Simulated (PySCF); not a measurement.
**NS (Mononitrogen monosulfide): UM06-2X/cc-pVTZ**

What is the energy change on altering one bond length of NS (Mononitrogen monosulfide) at UM06-2X/cc-pVTZ? The job is set up through a Python script.

Program for the calculation: PySCF 2.14.0.

4 further runs of the same task are left out: 4 set aside as unsound or not needed.

**Experimental background.**

NIST CCCBDB quotes, for the gas: dipole moment 1.81 D.

The runs below are set against these values where they give the same quantity.

## 1. The molecule

The species is NS (2 atoms), meant as a doublet with charge 0. As SMILES, `[N]=S`. Geometry: relaxed at PBE0-D4/def2-TZVP.

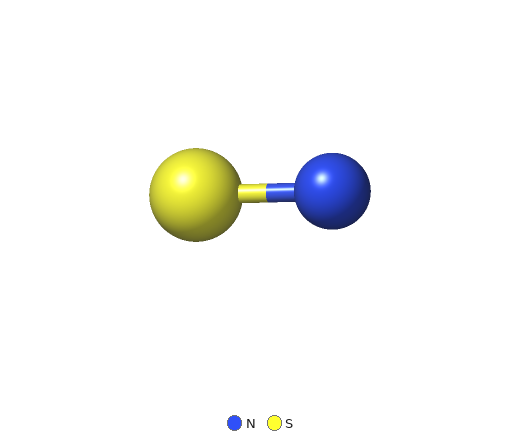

Viewed from a chosen angle; nitrogen blue, sulfur yellow.

## 2. The energy at UM06-2X/cc-pVTZ

The input, run.py:

```python
from pyscf import gto, dft

mol = gto.M(
    atom=[
    ('N', (-0.000000, -0.000000, -0.011220)),
    ('S', (0.000000, 0.000000, 1.474400)),
],
    basis='cc-pvtz',
    spin=1,
    verbose=3,
    max_memory=1860,
    charge=0,
)

myscf = dft.UKS(mol, xc='m06-2x')
myscf.conv_tol = 1e-10
myscf.grids.level = 5
myscf.kernel()
if not myscf.converged:
    myscf = myscf.newton().run(myscf.mo_coeff, myscf.mo_occ)

e_final = myscf.e_tot
print('E = %.10f Eh' % e_final)
```

Launch:

```
OMP_NUM_THREADS=1 python run.py
```

Output:

```text
WARN: HOMO -0.145328318518952 >= LUMO -0.145328318518954

converged SCF energy = -452.859118198477  <S^2> = 0.75849851  2S+1 = 2.0084805
E = -452.8591181985 Eh
```

Wall time 18 s (1 thread of Arm Neoverse V1, shared host); peak memory 0.34 GiB.

## 3. The distorted shape

The input, run.py:

```python
from pyscf import gto, dft

mol = gto.M(
    atom='''
N      0.000000     0.000000    -1.794000
S      0.000000     0.000000     1.474400
''',
    spin=1,
    verbose=4,
    basis='cc-pvtz',
    max_memory=1860,
)

ks = dft.UKS(mol)
ks.xc = 'm06-2x'
ks.grids.level = 5
ks.conv_tol = 1e-10
ks.kernel()
if not ks.converged:
    ks = ks.newton().run(ks.mo_coeff, ks.mo_occ)

e_tot = ks.e_tot
print(f'total energy: {e_tot:.8f} hartree')
```

Launch:

```
OMP_NUM_THREADS=1 python run.py
```

Output:

```text
PySCF version 2.14.0

[INPUT] num. atoms = 2
[INPUT] num. electrons = 23
[INPUT] charge = 0
[INPUT] spin (= nelec alpha-beta = 2S) = 1
[INPUT] symmetry False subgroup None
[INPUT] Mole.unit = angstrom
[INPUT] Symbol           X                Y                Z      unit          X                Y                Z       unit  Magmom
[INPUT]  1 N      0.000000000000   0.000000000000  -1.794000000000 AA    0.000000000000   0.000000000000  -3.390168667470 Bohr   0.0
[INPUT]  2 S      0.000000000000   0.000000000000   1.474400000000 AA    0.000000000000   0.000000000000   2.786212198059 Bohr   0.0

nuclear repulsion = 18.1335967516338
number of shells = 18
number of NR pGTOs = 101
number of NR cGTOs = 64
basis = cc-pvtz
ecp = {}

******** <class 'pyscf.dft.uks.UKS'> ********
method = UKS
initial guess = minao
damping factor = 0
level_shift factor = 0
DIIS = <class 'pyscf.scf.diis.CDIIS'>
diis_start_cycle = 1
diis_space = 8
diis_damp = 0
SCF conv_tol = 1e-10
SCF conv_tol_grad = None
SCF max_cycles = 50
direct_scf = True
direct_scf_tol = 1e-13
number electrons alpha = 12  beta = 11
XC library pyscf.dft.libxc version 7.0.0
    S. Lehtola, C. Steigemann, M. J.T. Oliveira, and M. A.L. Marques.,  SoftwareX 7, 1–5 (2018)
XC functionals = m06-2x
    Y. Zhao and D. G. Truhlar.,  Theor. Chem. Acc. 120, 215 (2008)
    Y. Zhao and D. G. Truhlar.,  Theor. Chem. Acc. 120, 215 (2008)
radial grids:
    Treutler-Ahlrichs [JCP 102, 346 (1995); DOI:10.1063/1.469408] (M4) radial grids

becke partition: Becke, JCP 88, 2547 (1988); DOI:10.1063/1.454033
pruning grids: <function nwchem_prune>
grids dens level: 5
symmetrized grids: False
atomic radii adjust function: <function treutler_atomic_radii_adjust>
small_rho_cutoff = 0
Set gradient conv threshold to 1e-05
tot grids = 85168
init E= -452.195718306044

[... the frontier-level lines of each cycle are left out ...]

[... 2 lines left out ...]
[... 5 lines left out ...]
[... 82 lines left out ...]
converged SCF energy = -452.689121632601  <S^2> = 2.7537285  2S+1 = 3.4662536
total energy: -452.68912163 hartree
```

It took 28 s on 1 thread of Arm Neoverse V1, shared host; peak memory 0.35 GiB.

## 4. Results

At UM06-2X/cc-pVTZ:

| quantity | value |
| --- | --- |
| first shape: total energy | -452.85912 Eh |
| first shape: dipole moment | 1.91 D |
| first shape: HOMO energy (highest over α and β) | -7.38 eV |
| first shape: LUMO energy (lowest over α and β) | -2.45 eV |
| first shape: ⟨S²⟩ | 0.758 |
| distorted shape: total energy | -452.68912 Eh |
| distorted shape: dipole moment | 0.13 D |
| distorted shape: HOMO energy (highest over α and β) | -8.43 eV |
| distorted shape: LUMO energy (lowest over α and β) | -3.53 eV |
| distorted shape: ⟨S²⟩ | 2.754 |
| energy change with the N1–S2 bond stretched from 1.486 to 3.268 Å | 4.626 eV |

What this shows: With the N1–S2 bond stretched from 1.486 to 3.268 Å the energy rises by 4.63 eV (107 kcal/mol). The first shape isn't relaxed at this level, so the change isn't measured from a minimum. Experiment gives 1.81 D for the dipole moment (NIST CCCBDB), so the computed value is 0.10 D (5 %) too high. ⟨S²⟩ (distorted shape) is 2.75 where a pure doublet has 0.75: the reference is spin-contaminated.
